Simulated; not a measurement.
# LiBr (Fm-3m): H_i (bond centre, by Br), q = +1

How does the lattice of LiBr (Fm-3m) respond to H_i (bond centre, by Br) at charge +1, and which states lie at the filling edge? The model is a cell of 32 host atoms with 1 H put in.

Method: plane-wave PAW DFT, PBE; relaxation and single points of a defect supercell at fixed charge in a uniform background.

### Step 1. The starting structure

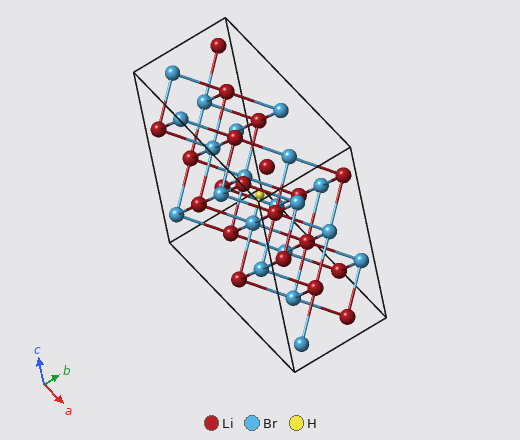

The starting structure, seen slightly off an axis (lithium red, bromine blue, hydrogen yellow). Some periodic images of atoms are drawn too.

The cell holds 33 atoms: 16 Li, 16 Br and 1 H. Its edges and angles: a = 9.542 Å, b = 9.542 Å, c = 9.542 Å, α = 109.5°, β = 109.5°, γ = 109.5°. It derives from LiBr (space group Fm-3m). Nearest the centre at fractional (0.500, 0.625, 0.625): H33 at 0.00 Å, Br27 at 1.38 Å, Li12 at 1.38 Å, Li6 at 3.08 Å, Li16 at 3.08 Å, Li15 at 3.08 Å, Li7 at 3.08 Å, Br23 at 3.08 Å. The cell carries charge +1.

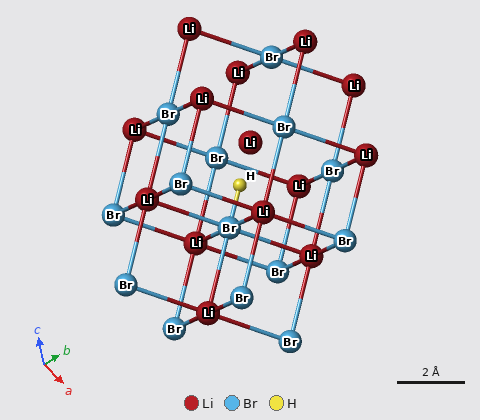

The atoms within 5 Å of the centre.

The host's dielectric constants go in as inputs: 3.56 for the electrons alone, 12.63 with the ions, from a response run on this crystal (DFPT, PBEsol) at that run's own cell.

The cell's shortest repeat is 9.5 Å.

### Step 2. Geometry, PBE

Random displacements of about 0.05 Å break the site symmetry at the start, so that the relaxation can reach a distorted minimum if there is one. Forces are taken at the zone centre alone. The cell holds 1 electron fewer than the neutral one, with a uniform background that keeps it neutral on the whole.

Contents of qp1.relax_smeared/input.yaml:

```yaml
crystal:
  lattice:
    - [-5.50888044, 5.50888044, 5.50888044]
    - [5.50888044, -5.50888044, 5.50888044]
    - [5.50888044, 5.50888044, -5.50888044]
  atoms:
    - { symbol: Li, position: [0.0, 0.0, 0.0] }
    - { symbol: Li, position: [0.0, 0.25, 0.75] }
    - { symbol: Li, position: [0.0, 0.5, 0.5] }
    - { symbol: Li, position: [0.0, 0.75, 0.25] }
    - { symbol: Li, position: [0.25, 0.0, 0.75] }
    - { symbol: Li, position: [0.25, 0.25, 0.5] }
    - { symbol: Li, position: [0.25, 0.5, 0.25] }
    - { symbol: Li, position: [0.25, 0.75, 0.0] }
    - { symbol: Li, position: [0.5, 0.0, 0.5] }
    - { symbol: Li, position: [0.5, 0.25, 0.25] }
    - { symbol: Li, position: [0.5, 0.5, 0.0] }
    - { symbol: Li, position: [0.5, 0.75, 0.75] }
    - { symbol: Li, position: [0.75, 0.0, 0.25] }
    - { symbol: Li, position: [0.75, 0.25, 0.0] }
    - { symbol: Li, position: [0.75, 0.5, 0.75] }
    - { symbol: Li, position: [0.75, 0.75, 0.5] }
    - { symbol: Br, position: [0.0, 0.0, 0.5] }
    - { symbol: Br, position: [0.0, 0.25, 0.25] }
    - { symbol: Br, position: [0.0, 0.5, 0.0] }
    - { symbol: Br, position: [0.0, 0.75, 0.75] }
    - { symbol: Br, position: [0.25, 0.0, 0.25] }
    - { symbol: Br, position: [0.25, 0.25, 0.0] }
    - { symbol: Br, position: [0.25, 0.5, 0.75] }
    - { symbol: Br, position: [0.25, 0.75, 0.5] }
    - { symbol: Br, position: [0.5, 0.0, 0.0] }
    - { symbol: Br, position: [0.5, 0.25, 0.75] }
    - { symbol: Br, position: [0.5, 0.5, 0.5] }
    - { symbol: Br, position: [0.5, 0.75, 0.25] }
    - { symbol: Br, position: [0.75, 0.0, 0.75] }
    - { symbol: Br, position: [0.75, 0.25, 0.5] }
    - { symbol: Br, position: [0.75, 0.5, 0.25] }
    - { symbol: Br, position: [0.75, 0.75, 0.0] }
  supercell: [1, 1, 1]
  defects:
    - { interstitial: { symbol: H, position: [0.5, 0.624999, 0.624999] } }
total_charge: 1
basis:
  ecutwfc: 420
  xc_grid: 2
hamiltonian:
  xc: pbe
kpoints:
  mp_grid: { grid: [1, 1, 1] }
scf:
  occupations: { method: fermi_dirac, width: 0.01 }
  max_iter: 80
output:
  forces: true
  charged_corrections: { epsilon: 3.56, static_epsilon: 12.63 }
relax:
  f_tol: 0.01
  max_steps: 80
  random_displacement: { amplitude: 0.05, seed: 7 }
checkpoint:
  write: "../qp1.relax_smeared.run"
  compress: false
  write_wavefunctions: true
  write_every: 100000
```

The run is started by

```
$ dft run input.yaml --threads 4 --pin off --max-ram 7536MiB --backend cpu --events-out ev --progress --plain --runs-dir out
```

Numbers of over 12 decimals in the logs are rounded to 6 here.

What it wrote:

```text
[... repeated set-up lines and file paths are left out, and long positions are rounded to six places ...]
Engine: dft, x86_64-unknown-linux-gnu
Pseudopotentials: kind: paw
Pseudopotential: Li, paw, valence charge 3, recommended cutoff 420 eV (normal), Li.paw
Pseudopotential: Br, paw, valence charge 7, recommended cutoff 420 eV (normal), Br.paw
Pseudopotential: H, paw, valence charge 1, recommended cutoff 420 eV (normal), H.paw
Functional definition: PBE
  parameter kappa = 0.804
  parameter beta = 0.066725
  exchange = pbe_x(kappa = kappa, mu = beta*pi^2/3)
  correlation = pbe_c(beta = beta)
Crystal: 33 atoms, lattice volume = 668.729 Å³
Basis set: ecut = 420 eV, 13067 PW (Γ), exchange–correlation on 128×128×128 points (8 copies of the dense FFT grid, shifted against one another)
Bands: 113, of which v1, the nominal top of the filled ones, is band 80 counted from 1 (79 counted from 0)
Symmetry: 1 space group operations
k-points: 1
Non-local potential: Li, projectors of the file, l = 0: 3, l = 1: 2, l = 2: 1
Non-local potential: Br, projectors of the file, l = 0: 2, l = 1: 2, l = 2: 2
Non-local potential: H, projectors of the file, l = 0: 2, l = 1: 1
PAW form: soft (Blöchl's): semilocal exchange-correlation on the pseudo side does not see the compensation charge
PAW one-centre angular grid: Li, 110 points (default); XC on 64 Gauss nodes
PAW one-centre angular grid: Br, 110 points (default); XC on 64 Gauss nodes
PAW one-centre angular grid: H, 110 points (default); XC on 64 Gauss nodes
Initial density: superposition of atomic densities (neutral atoms scaled as one to the charged cell's electrons: chi_scale 0, normalization atom), corrected by the library's trained network
Initial wavefunctions: pseudopotential atomic-orbital guess
Functional: x = pbe(κ = 0.804, μ = 0.219515), c = pbe(β = 0.066725)
SCF iter   1: F=—  HF=-47871.300539 eV  |F-HF|=—  |Δ(HF+E_count)|=         —  Δρ=5.06e-3  dr2=3.91e-1  ethr=1.77e-3  ⟨swp⟩=12.0  Hψ=727  notcnv=0  defer=14
preconditioner: auto → Resta (q_TF=auto, 2.150 Å⁻¹)  ε∞=2.9  [insulator: Δε(μ)=3.348 eV  Ē_g=11.602 eV  σ=0.010 eV  W_gap=1.00  n_scr=134 (ndim 8)  ℏωp=16.1 eV  f_vac=0.000  D(μ)=0.00/eV (n_scr^D=0)  ε∞_Penn≈2.9]
SCF iter   2: F=—  HF=-47871.189689 eV  |F-HF|=—  |Δ(HF+E_count)|=   1.11e-1  Δρ=2.48e-3  dr2=8.90e-2  ethr=2.44e-4  ⟨swp⟩=3.0  Hψ=183  notcnv=0  defer=26
SCF iter   3: F=—  HF=-47871.158093 eV  |F-HF|=—  |Δ(HF+E_count)|=   3.16e-2  Δρ=6.52e-4  dr2=5.14e-3  ethr=5.56e-5  ⟨swp⟩=3.0  Hψ=156  notcnv=0  defer=29
SCF iter   4: F=—  HF=-47871.157575 eV  |F-HF|=—  |Δ(HF+E_count)|=   5.18e-4  Δρ=1.54e-4  dr2=2.63e-4  ethr=3.22e-6  ⟨swp⟩=6.0  Hψ=211  notcnv=0  defer=27
SCF iter   5: F=—  HF=-47871.158188 eV  |F-HF|=—  |Δ(HF+E_count)|=   6.12e-4  Δρ=4.52e-5  dr2=1.59e-5  ethr=1.65e-7  ⟨swp⟩=3.0  Hψ=179  notcnv=0  defer=27
SCF iter   6: F=-47871.158197 eV  HF=-47871.158197 eV  |F-HF|=3.33e-7  |Δ(HF+E_count)|=   8.74e-6  Δρ=7.33e-6  dr2=4.16e-7  ethr=1.56e-9  ⟨swp⟩=6.0  Hψ=376  notcnv=0
SCF 1 converged in 6 iterations: F = -47871.158197 eV  dr2 = 4.16e-7
  greatest PAW one-centre occupation: 1.000 electrons in one spin orbital (limit 2), on the Li atom at site 9 (counted from 0), in its partial waves of l = 0
relax step   1: F+E_penalty+E_count = -47871.15819688 eV  Δ(F+E_penalty+E_count) = +0.000e0 eV  max|allowed force component| = 3.805e0 eV/Å  Δτ_max = 0.0000 Å  (6 SCF iters, dr2 threshold 2.50e-6 eV, accepted)
[... the SCF cycles and remarks between the steps are left out from here to the last step ...]
relax step   2: F+E_penalty+E_count = -47872.28958506 eV  Δ(F+E_penalty+E_count) = -1.131e0 eV  max|allowed force component| = 2.225e0 eV/Å  Δτ_max = 0.1903 Å  (5 SCF iters, dr2 threshold 1.00e-4 eV, accepted)
relax step   3: F+E_penalty+E_count = -47872.64814097 eV  Δ(F+E_penalty+E_count) = -3.586e-1 eV  max|allowed force component| = 1.281e0 eV/Å  Δτ_max = 0.2000 Å  (4 SCF iters, dr2 threshold 1.00e-4 eV, accepted)
relax step   4: F+E_penalty+E_count = -47872.89157574 eV  Δ(F+E_penalty+E_count) = -2.434e-1 eV  max|allowed force component| = 1.072e0 eV/Å  Δτ_max = 0.1952 Å  (4 SCF iters, dr2 threshold 1.00e-4 eV, accepted)
relax step   5: F+E_penalty+E_count = -47873.04307378 eV  Δ(F+E_penalty+E_count) = -1.515e-1 eV  max|allowed force component| = 8.195e-1 eV/Å  Δτ_max = 0.1954 Å  (4 SCF iters, dr2 threshold 1.00e-4 eV, accepted)
relax step   6: F+E_penalty+E_count = -47873.16958800 eV  Δ(F+E_penalty+E_count) = -1.265e-1 eV  max|allowed force component| = 4.046e-1 eV/Å  Δτ_max = 0.1983 Å  (4 SCF iters, dr2 threshold 1.00e-4 eV, accepted)
relax step   7: F+E_penalty+E_count = -47873.27251318 eV  Δ(F+E_penalty+E_count) = -1.029e-1 eV  max|allowed force component| = 1.549e-1 eV/Å  Δτ_max = 0.2000 Å  (5 SCF iters, dr2 threshold 3.99e-5 eV, accepted)
relax step   8: F+E_penalty+E_count = -47873.34078274 eV  Δ(F+E_penalty+E_count) = -6.827e-2 eV  max|allowed force component| = 6.083e-2 eV/Å  Δτ_max = 0.2000 Å  (6 SCF iters, dr2 threshold 3.51e-6 eV, accepted)
relax step   9: F+E_penalty+E_count = -47873.29100040 eV  Δ(F+E_penalty+E_count) = +4.978e-2 eV  max|allowed force component| = 3.508e-1 eV/Å  Δτ_max = 0.2000 Å  (6 SCF iters, dr2 threshold 5.42e-7 eV, rejected (line search))
relax step  10: F+E_penalty+E_count = -47873.34973321 eV  Δ(F+E_penalty+E_count) = -8.950e-3 eV  max|allowed force component| = 1.151e-2 eV/Å  Δτ_max = 0.1000 Å  (7 SCF iters, accepted)
relax step  11: F+E_penalty+E_count = -47873.35038549 eV  Δ(F+E_penalty+E_count) = -6.523e-4 eV  max|allowed force component| = 2.764e-3 eV/Å  Δτ_max = 0.0370 Å  (5 SCF iters, accepted)
SCF iter   1: F=—  HF=-47873.350103 eV  |F-HF|=—  |Δ(HF+E_count)|=         —  Δρ=4.26e-4  dr2=1.06e-3  ethr=9.18e-6  ⟨swp⟩=7.0  Hψ=402  notcnv=0  defer=22
SCF iter   2: F=—  HF=-47873.349986 eV  |F-HF|=—  |Δ(HF+E_count)|=   1.17e-4  Δρ=2.23e-4  dr2=2.38e-4  ethr=6.61e-7  ⟨swp⟩=1.0  Hψ=130  notcnv=0  defer=22
SCF iter   3: F=—  HF=-47873.349977 eV  |F-HF|=—  |Δ(HF+E_count)|=   8.22e-6  Δρ=3.44e-5  dr2=1.07e-5  ethr=1.49e-7  ⟨swp⟩=2.0  Hψ=139  notcnv=0  defer=22
SCF iter   4: F=—  HF=-47873.350488 eV  |F-HF|=—  |Δ(HF+E_count)|=   5.10e-4  Δρ=8.81e-6  dr2=5.86e-7  ethr=6.69e-9  ⟨swp⟩=2.0  Hψ=148  notcnv=0  defer=22
SCF iter   5: F=-47873.350488 eV  HF=-47873.350488 eV  |F-HF|=1.26e-8  |Δ(HF+E_count)|=   3.26e-7  Δρ=1.78e-6  dr2=2.12e-8  ethr=6.25e-11  ⟨swp⟩=5.0  Hψ=389  notcnv=0
SCF 12 converged in 5 iterations: F = -47873.350488 eV  dr2 = 2.12e-8
relax step  12: F+E_penalty+E_count = -47873.35048792 eV  Δ(F+E_penalty+E_count) = -1.024e-4 eV  max|allowed force component| = 4.091e-3 eV/Å  Δτ_max = 0.0237 Å  (5 SCF iters, accepted)
NSCF: frozen V_eff on 1 k-points
the band table was solved once a step of the walk had ended and its energy, with any forces and stress, was formed, with the checks that follow a solve (700 applications of the Hamiltonian). They found nothing against the state; [...]
SCF converged after 5 iterations
Free energy (F): -47873.350488 eV
Harris-Foulkes:  -47873.350488 eV  (|F-HF|=1.26e-8)
Internal energy: -47873.350488 eV  (E = F + TS)
E sigma→0 (E₀):  -47873.350488 eV
Fermi energy:    4.304591 eV
--- Per-component energies (eV) ---
  E_band       = -1641.321941
  E_kinetic    = 2496.030392
  E_local      = -5044.648084  (includes V_loc(G=0)·N_el)
  E_nonlocal   = 593.332738
  E_hartree    = 1299.289068
  E_xc         = -4416.471011
  E_vxc        = -1894.855919  (∫ρ·V_xc dr)
  E_paw        = -36282.150109  (= ΣΔE_a)
  E_vpaw       = -389.758612  (= ΣTr[D̂ρ^β])
  E_aug_tail   = -0.000713  (compensation charges beyond the density's cutoff)
  E_ewald      = -6518.732770
  E_smearing   = -0.000000  (= −TS)
  E_closure    = 0.000000  (closes the sum)
  E_deformation_potential = 10.568100  (in the stress; not in F)
  Σ components = -47873.350488   (vs F -47873.350488, Δ=0.00e0)
--- Forces (eV/Å), atoms counted from 1 ---
  atom   1  Li     0.00027352    -0.00037180     0.00065287
  atom   2  Li    -0.00000392     0.00002365    -0.00147749
  atom   3  Li    -0.00014807    -0.00010577     0.00014634
  atom   4  Li    -0.00014010     0.00010383    -0.00072503
  atom   5  Li    -0.00026560    -0.00035190    -0.00020734
  atom   6  Li     0.00042756     0.00004134    -0.00129156
  atom   7  Li     0.00031750    -0.00063719     0.00028435
  atom   8  Li    -0.00047705    -0.00043354    -0.00034597
  atom   9  Li     0.00041184     0.00048305     0.00031962
  atom  10  Li    -0.00182300    -0.00009578     0.00044579
  atom  11  Li    -0.00026040     0.00017890    -0.00006430
  atom  12  Li     0.00028933     0.00030889     0.00010137
  atom  13  Li    -0.00014085     0.00044493     0.00009092
  atom  14  Li    -0.00130506     0.00012710     0.00030856
  atom  15  Li     0.00013285     0.00072110     0.00051797
  atom  16  Li     0.00004830     0.00030680    -0.00072092
  atom  17  Br    -0.00032146     0.00027628     0.00149680
  atom  18  Br     0.00048990     0.00117451    -0.00072673
  atom  19  Br     0.00096115     0.00108579     0.00108655
  atom  20  Br     0.00064585    -0.00160062    -0.00082018
  atom  21  Br     0.00054853     0.00147975     0.00066779
  atom  22  Br     0.00047626     0.00121381     0.00082382
  atom  23  Br     0.00007815     0.00084085     0.00034540
  atom  24  Br     0.00143119    -0.00217623    -0.00053093
  atom  25  Br    -0.00031604     0.00075194    -0.00077490
  atom  26  Br     0.00013517    -0.00237560    -0.00039546
  atom  27  Br    -0.00409168     0.00208095    -0.00270666
  atom  28  Br    -0.00122268    -0.00264512     0.00100499
  atom  29  Br     0.00255214     0.00214938     0.00316535
  atom  30  Br     0.00009023    -0.00241303     0.00004834
  atom  31  Br     0.00006147     0.00021103    -0.00041532
  atom  32  Br     0.00060712    -0.00052530     0.00018259
  atom  33  H      0.00051287    -0.00026171    -0.00053059
  max |Σ_I F_I| component: 4.39e-5 eV/Å
--- Charged-cell corrections in eV (Makov–Payne, q = +1.000 e, ε = 12.630) ---
  F (periodic)     = -47873.350488  (uncorrected; the corrections below are reported, never added to it)
  E_corr1          = +0.188293  (monopole, q²α_M/2εL)
  F Makov-Payne    = -47873.162195  (F + E_corr1; no measured alignment; for a localised charge, not one spread in a band: unchecked)
  no potential alignment in this run, which stands beside a crystal: run the host's input off dft write-host-input, and read the two finished runs by dft place-levels (neither reads a slab, a wire or a sheet, whose cell leaves a vacuum)
--- Band table (eV) ---
  k-point 0: bands = ["-42.4019", "-42.4015", "-42.3720", "-42.3715", [... 105 left out ...] "10.9212", "10.9228", "10.9230", "10.9638"]
--- Relaxed structure (12 steps of the walk, 11 accepted, 0 SCFs on fresh bases) ---
  F+E_penalty+E_count = -47873.35048792 eV   max|allowed force component| = 4.091e-3 eV/Å
  atoms:
    - { symbol: Li, position: [0.005133, -0.004586, 0.010427] }
    - { symbol: Li, position: [0.010226, 0.260859, 0.749384] }
    - { symbol: Li, position: [-0.005751, 0.495069, 0.499573] }
    - { symbol: Li, position: [-0.003197, 0.746616, 0.248437] }
    - { symbol: Li, position: [0.245684, -0.002144, 0.750982] }
    - { symbol: Li, position: [0.230322, 0.232672, 0.501120] }
    - { symbol: Li, position: [0.234525, 0.496876, 0.239754] }
    - { symbol: Li, position: [0.243350, 0.746612, 0.002149] }
    - { symbol: Li, position: [0.483807, -0.004461, 0.489042] }
    - { symbol: Li, position: [0.495896, 0.232781, 0.235645] }
    - { symbol: Li, position: [0.494316, 0.495149, -0.000466] }
    - { symbol: Li, position: [0.470550, 0.746698, 0.774046] }
    - { symbol: Li, position: [0.745604, -0.002240, 0.250802] }
    - { symbol: Li, position: [0.744144, 0.260858, 0.015491] }
    - { symbol: Li, position: [0.755895, 0.496987, 0.761181] }
    - { symbol: Li, position: [0.769197, 0.746743, 0.476124] }
    - { symbol: Br, position: [-0.003668, -4.2088832506226304e-5, 0.502411] }
    - { symbol: Br, position: [-0.004226, 0.246339, 0.249006] }
    - { symbol: Br, position: [-0.010281, 0.485934, -0.005045] }
    - { symbol: Br, position: [-0.001116, 0.746375, 0.752956] }
    - { symbol: Br, position: [0.250181, 0.006893, 0.255431] }
    - { symbol: Br, position: [0.243757, 0.246300, 0.000962] }
    - { symbol: Br, position: [0.243924, 0.493168, 0.748017] }
    - { symbol: Br, position: [0.241227, 0.746338, 0.497504] }
    - { symbol: Br, position: [0.497208, 3.323521925568951e-5, 0.001613] }
    - { symbol: Br, position: [0.496137, 0.246343, 0.749396] }
    - { symbol: Br, position: [0.509582, 0.525772, 0.514846] }
    - { symbol: Br, position: [0.492297, 0.746375, 0.246489] }
    - { symbol: Br, position: [0.729671, -0.034070, 0.734900] }
    - { symbol: Br, position: [0.744154, 0.246339, 0.501351] }
    - { symbol: Br, position: [0.742823, 0.493217, 0.249191] }
    - { symbol: Br, position: [0.747673, 0.746336, 0.003980] }
    - { symbol: H, position: [0.619822, 0.746075, 0.625008] }
```

Wall time 11 s (4 threads of Intel Xeon Platinum 8488C (Sapphire Rapids), shared host); peak memory 0.77 GiB.

Step by step:

| step | energy less that of the first step (eV) | largest force component (eV/Å) |
| --- | --- | --- |
| 1 | 0.0000 | 3.8048 |
| 2 | -1.1314 | 2.2253 |
| 3 | -1.4899 | 1.2805 |
| 4 | -1.7334 | 1.0719 |
| 5 | -1.8849 | 0.8195 |
| 6 | -2.0114 | 0.4046 |
| 7 | -2.1143 | 0.1549 |
| 8 | -2.1826 | 0.0608 |
| 9 | -2.1328 | 0.3508 |
| 10 | -2.1915 | 0.0115 |
| 11 | -2.1922 | 0.0028 |
| 12 | -2.1923 | 0.0041 |

Relaxation step 9 was tried and not accepted.

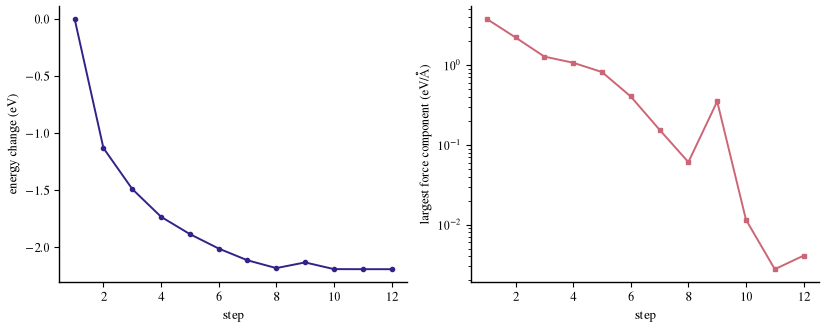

Energy and largest force along the relaxation.

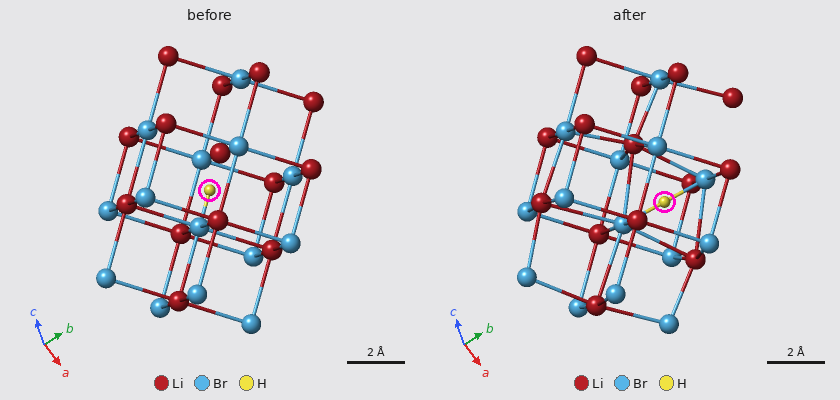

Before and after: the atoms that start within 5 Å of the centre. H33, which moves most, is ringed if it is among them.

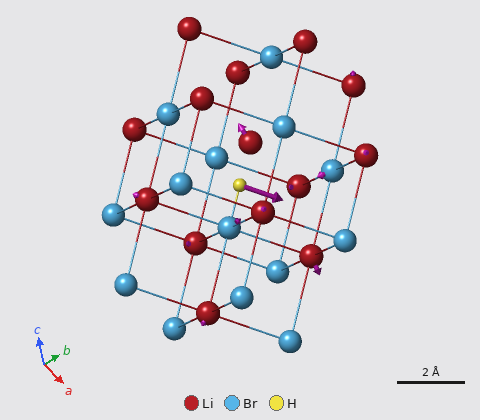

Displacements in the relaxation from the typed sites near the centre, scaled, the mean shift taken out; the longest in the cell stands for 1.33 Å.

The atoms that moved most (Å, from the sites as typed, ahead of the random displacement, the mean shift of all atoms taken out):

```
atom      dx      dy      dz  length
 H33  -0.002   0.000   1.334   1.334
Li12   0.267  -0.005  -0.306   0.406
Li16  -0.264  -0.001   0.226   0.348
Br29  -0.168  -0.001  -0.210   0.269
 Li6   0.010   0.000  -0.203   0.203
Br27   0.162   0.000   0.120   0.201
Li14   0.168   0.000  -0.051   0.176
Li10  -0.161   0.000  -0.032   0.164
```

The relaxed structure:

```xyz
33
Lattice="-5.5089 5.5089 5.5089 5.5089 -5.5089 5.5089 5.5089 5.5089 -5.5089" Properties=species:S:1:pos:R:3 pbc="T T T"
Li    0.0039    0.1110   -0.0544
Li    5.5090    2.7476   -2.6349
Li    5.5110   -0.0069   -0.0565
Li    5.4992   -2.7620    2.7268
Li    2.7718    5.5023   -2.7954
Li    2.7736    2.7477   -0.2100
Li    2.7660   -0.1245    2.7084
Li    2.7843   -2.7606    5.4417
Li    0.0043    5.3839   -0.0534
Li   -0.1513    2.7476    2.7161
Li    0.0020   -0.0072    5.4534
Li    5.7854    2.7429    2.4416
Li   -2.7381    5.5014    2.7135
Li   -2.5770    2.7477    5.4511
Li    2.7670    5.6195    2.7087
Li    2.4992    2.7466    5.7282
Br    2.7877    2.7477   -2.7882
Br    2.7521   -0.0086   -0.0380
Br    2.7058   -2.7614    2.6481
Br    8.2658    0.0301   -0.0424
Br    0.0669    2.7474    0.0091
Br    0.0193   -0.0087    2.6944
Br    5.4938    2.7477   -0.0602
Br    5.5233   -0.0419    2.6997
Br   -2.7300    2.7478    2.7304
Br    2.7522    5.5044   -0.0381
Br    2.9254    2.7470    2.8674
Br    2.7576   -0.0418    5.4658
Br   -0.1589    8.2558   -0.2165
Br    0.0195    5.5043    2.6946
Br   -0.0023    2.7478    5.4364
Br    0.0146    0.0293    8.2084
H     4.1386    2.7476    4.0815
```

The largest force component ends at 0.0041 eV/Å, within the tolerance of 0.01 eV/Å. The energy fell by 2.19 eV, counted from the randomly displaced start.

Neighbours of H33 at the end:

```csv
atom,distance (Å)
Br29,1.713
Br27,1.716
Li16,2.324
Li12,2.324
Br28,3.407
Br24,3.407
Br32,3.408
Br20,3.409
Li15,3.466
Li7,3.467
Li1,3.467
Li9,3.468
```

Among the atoms that came to bonding distance: Br29–H33 1.71 Å (from 3.08).

[end of part 1 of 2]

[Logs are printed without paths, hosts, clocks, repeated set-up lines and the standing remarks that a program may print on its own settings, such as how far it seeks lower states.]

[Hosts, paths, dates, database ids (printed as entryN), source tags and the programs' standing remarks are cut or masked in the printed files.]

[A defect's name tells the site on which it was built; relaxed atoms can leave that site.]

[For some hosts the program warned that the k-mesh of the response run may be too coarse for force constants and the static dielectric constant; such warnings are not shown here.]
